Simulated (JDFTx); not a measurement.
## Run report: NaCl, wannier calculation

NaCl (2 atoms in the cell), computed with Kohn-Sham DFT of a periodic cell, PBE, PseudoDojo-SR-PBE-0.5-standard, no spin polarisation (JDFTx 1.7.0 (patched build)).

The structure derives from a Materials Project entry.

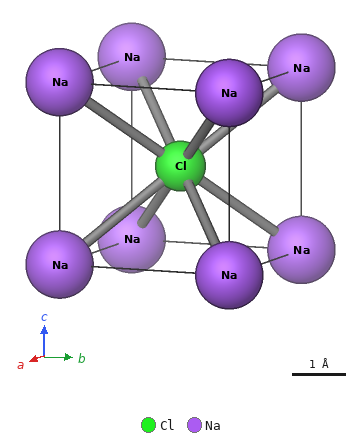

The structure (ball-and-stick view of the cell of the calculation, seen slightly off an axis).

**The input**
```
lattice \
    6.6181799364     0.0000000000     0.0000000000 \
    0.0000000000     6.6181799364     0.0000000000 \
    0.0000000000     0.0000000000     6.6181799364
coords-type Cartesian
ion Cl     3.3090899682     3.3090899682     3.3090899682 1
ion Na     0.0000000000     0.0000000000     0.0000000000 1

ion-species pseudo/Cl.upf
ion-species pseudo/Na.upf
elec-cutoff 44 352
elec-ex-corr gga-PBE
kpoint-folding 5 5 5
elec-smearing Fermi 0.0018374661
elec-n-bands 14
forces-output-coords Cartesian

wannier-initial-state run.$VAR
wannier-dump-name wannier.$VAR
wannier localizationMeasure RealSpace bStart 4 saveWfnsRealSpace no
wannier-minimize nIterations 1000 energyDiffThreshold 1e-6
wannier-center Gaussian 0.5658 0.6004 0.5729 1.2
wannier-center Gaussian 0.5998 0.4337 0.4270 1.2
wannier-center Gaussian 0.4384 0.5851 0.4151 1.2
wannier-center Gaussian 0.3910 0.4250 0.5435 1.2
```

Run as:
```bash
wannier -c 1 -i wannier.in -o wannier.out
```

**What the program printed**
```
*************** JDFTx 1.7.0 (patched build) ***************

Input parsed successfully to the following command list (including defaults):
[... the input with its defaults ...]

---------- Setting up symmetries ----------

Found 48 point-group symmetries of the bravais lattice
Found 48 space-group symmetries with basis
Applied RMS atom displacement 0 bohrs to make symmetries exact.

---------- Initializing the Grid ----------
R =
[      6.61818            0            0  ]
[            0      6.61818            0  ]
[            0            0      6.61818  ]
unit cell volume = 289.878
G =
[   0.949383          0          0  ]
[          0   0.949383          0  ]
[          0          0   0.949383  ]
Minimum fftbox size, Smin = [  56  56  56  ]
Chosen fftbox size, S = [  56  56  56  ]

---------- Initializing tighter grid for wavefunction operations ----------
R =
[      6.61818            0            0  ]
[            0      6.61818            0  ]
[            0            0      6.61818  ]
unit cell volume = 289.878
G =
[   0.949383          0          0  ]
[          0   0.949383          0  ]
[          0          0   0.949383  ]
Minimum fftbox size, Smin = [  40  40  40  ]
Chosen fftbox size, S = [  40  40  40  ]

---------- Exchange Correlation functional ----------
Initalized PBE GGA exchange.
Initalized PBE GGA correlation.

---------- Setting up pseudopotentials ----------
Width of ionic core gaussian charges (only for fluid interactions / plotting) set to 0

Reading pseudopotential file 'pseudo/Cl.upf':
  'Cl' pseudopotential, 'PBE' functional
  Generated using ONCVPSP code by D. R. Hamann
  7 valence electrons, 2 orbitals, 6 projectors, 1001 radial grid points, with lMax = 2
    3S    l: 0   occupation:  2.0   eigenvalue: -0.760417
    3P    l: 1   occupation:  5.0   eigenvalue: -0.315867
  Core radius for overlap checks: 1.71 bohrs.

Reading pseudopotential file 'pseudo/Na.upf':
  'Na' pseudopotential, 'PBE' functional
  Generated using ONCVPSP code by D. R. Hamann
  9 valence electrons, 3 orbitals, 4 projectors, 1001 radial grid points, with lMax = 1
    2S    l: 0   occupation:  2.0   eigenvalue: -2.085640
    2P    l: 1   occupation:  6.0   eigenvalue: -1.053708
    3S    l: 0   occupation:  1.0   eigenvalue: -0.100838
  Core radius for overlap checks: 1.48 bohrs.

Initialized 2 species with 2 total atoms.

Folded 1 k-points by 5x5x5 to 125 k-points.

---------- Setting up k-points, bands, fillings ----------
Reduced to 10 k-points under symmetry.
Computing the number of bands and number of electrons
Reading initial fillings from 'run.fillings'.
nElectrons:  16.000000   nBands: 14   nStates: 10

----- Setting up reduced wavefunction bases (one per k-point) -----
average nbasis = 4036.728 , ideal nbasis = 4040.999

---------- Setting up ewald sum ----------
Optimum gaussian width for ewald sums = 2.352215 bohr.
Real space sum over 1331 unit cells with max indices [  5  5  5  ]
Reciprocal space sum over 2197 terms with max indices [  6  6  6  ]

---------- Allocating electronic variables ----------
Reading eigenvalues from 'run.eigenvals'.
Initializing wave functions:  reading from 'run.wfns'

----- Initializing Supercell corresponding to k-point mesh -----
Lattice vector linear combinations in supercell:
[   5   0   0  ]
[   0   5   0  ]
[   0   0   5  ]
Supercell lattice vectors:
[  33.0909  0  0  ]
[  0  33.0909  0  ]
[  0  0  33.0909  ]

---------- Initializing Wannier Function solver ----------

---------- Initializing supercell grid for Wannier functions ----------
R =
[      33.0909            0            0  ]
[            0      33.0909            0  ]
[            0            0      33.0909  ]
unit cell volume = 36234.8
G =
[   0.189877          0          0  ]
[          0   0.189877          0  ]
[          0          0   0.189877  ]
Minimum fftbox size, Smin = [  100  100  100  ]
Chosen fftbox size, S = [  100  100  100  ]
Constructing Wigner-Seitz cell: 6 faces (6 quadrilaterals, 0 hexagons)
nbasis = 4945 for k = [   0.000   0.000   0.000  ]
nbasis = 504591 for k = [   0.000   0.000   0.000  ]

WannierMinimize: Iter:   0  Omega:  1.410313391649880e+02  |grad|_K:  1.361e+01
WannierMinimize: Iter:   1  Omega:  1.365542644517666e+02  |grad|_K:  2.008e+01  alpha:  1.000e+00  linmin:  6.313e-01
WannierMinimize: Iter:   2  Omega:  7.946588469921861e+01  |grad|_K:  7.923e+00  alpha:  1.000e+00  linmin: -5.709e-02
WannierMinimize: Iter:   3  Omega:  7.229258520833402e+01  |grad|_K:  6.436e+00  alpha:  1.000e+00  linmin:  1.019e-01
WannierMinimize: Iter:   4  Omega:  6.606831930635293e+01  |grad|_K:  5.119e+00  alpha:  1.000e+00  linmin: -7.091e-01
WannierMinimize: Iter:   5  Omega:  4.763499187260369e+01  |grad|_K:  1.017e+01  alpha:  1.000e+00  linmin:  6.774e-02
WannierMinimize: Iter:   6  Omega:  3.546897275069578e+01  |grad|_K:  8.510e+00  alpha:  1.000e+00  linmin: -2.600e-01
WannierMinimize: Iter:   7  Omega:  2.325134790423342e+01  |grad|_K:  6.260e+00  alpha:  1.000e+00  linmin:  7.687e-02
WannierMinimize: Iter:   8  Omega:  1.890669183885043e+01  |grad|_K:  4.777e+00  alpha:  1.000e+00  linmin: -8.870e-02
WannierMinimize: Iter:   9  Omega:  1.664846842527995e+01  |grad|_K:  2.179e+00  alpha:  1.000e+00  linmin: -3.571e-01
[... 36 further cycles ...]
WannierMinimize: Iter:  46  Omega:  1.536109546869975e+01  |grad|_K:  6.261e-03  alpha:  1.000e+00  linmin: -1.103e-01
WannierMinimize: Iter:  47  Omega:  1.536108584336311e+01  |grad|_K:  9.462e-03  alpha:  1.000e+00  linmin: -5.134e-02
WannierMinimize: Iter:  48  Omega:  1.536107290051434e+01  |grad|_K:  9.379e-03  alpha:  1.000e+00  linmin: -5.237e-02
WannierMinimize: Iter:  49  Omega:  1.536105757507177e+01  |grad|_K:  7.258e-03  alpha:  1.000e+00  linmin: -7.033e-02
WannierMinimize: Iter:  50  Omega:  1.536105277597730e+01  |grad|_K:  1.245e-02  alpha:  1.000e+00  linmin:  7.629e-02
WannierMinimize: Iter:  51  Omega:  1.536104449251946e+01  |grad|_K:  3.561e-03  alpha:  1.000e+00  linmin: -1.384e-01
WannierMinimize: Iter:  52  Omega:  1.536104323554214e+01  |grad|_K:  2.528e-03  alpha:  1.000e+00  linmin: -2.334e-01
WannierMinimize: Iter:  53  Omega:  1.536104175791318e+01  |grad|_K:  2.227e-03  alpha:  1.000e+00  linmin: -9.221e-02
WannierMinimize: Iter:  54  Omega:  1.536104159765245e+01  |grad|_K:  3.900e-03  alpha:  1.000e+00  linmin:  1.401e-01
WannierMinimize: Iter:  55  Omega:  1.536104095550063e+01  |grad|_K:  1.138e-03  alpha:  1.000e+00  linmin: -4.591e-01
WannierMinimize: Converged (|Delta Omega|<1.000000e-06 for 2 iters).

Optimum spread:
	Omega:  1.536104095550063e+01
	OmegaI: 1.241284770620651e+01

Centers in cartesian coords:
	[ 2.82762 2.82464 2.80921 ] spread: 3.83844 bohr^2
	[ 3.15429 -2.49305 3.14525 ] spread: 3.84117 bohr^2
	[ 3.12876 3.14499 -2.49827 ] spread: 3.84068 bohr^2
	[ -2.49217 3.14193 3.16229 ] spread: 3.84075 bohr^2
Dumping 'wannier.mlwfH' ... done. Relative discarded imaginary part: 1.908124e-07
Done!
```

**Results in brief**

```json
{"quantity": "outcome", "value": "converged"}
{"quantity": "space group (tolerance 0.01 Å)", "value": "Pm-3m (221)"}
{"quantity": "hardware", "value": "1 thread of Intel Xeon (Sapphire Rapids), 16 GiB of memory available, shared host"}
{"quantity": "wall time", "value": "27 s"}
{"quantity": "peak memory", "value": "0.23 GiB"}
```

**Remarks**

Points of doubt noted for this run: coarse mesh; may be a local minimum.
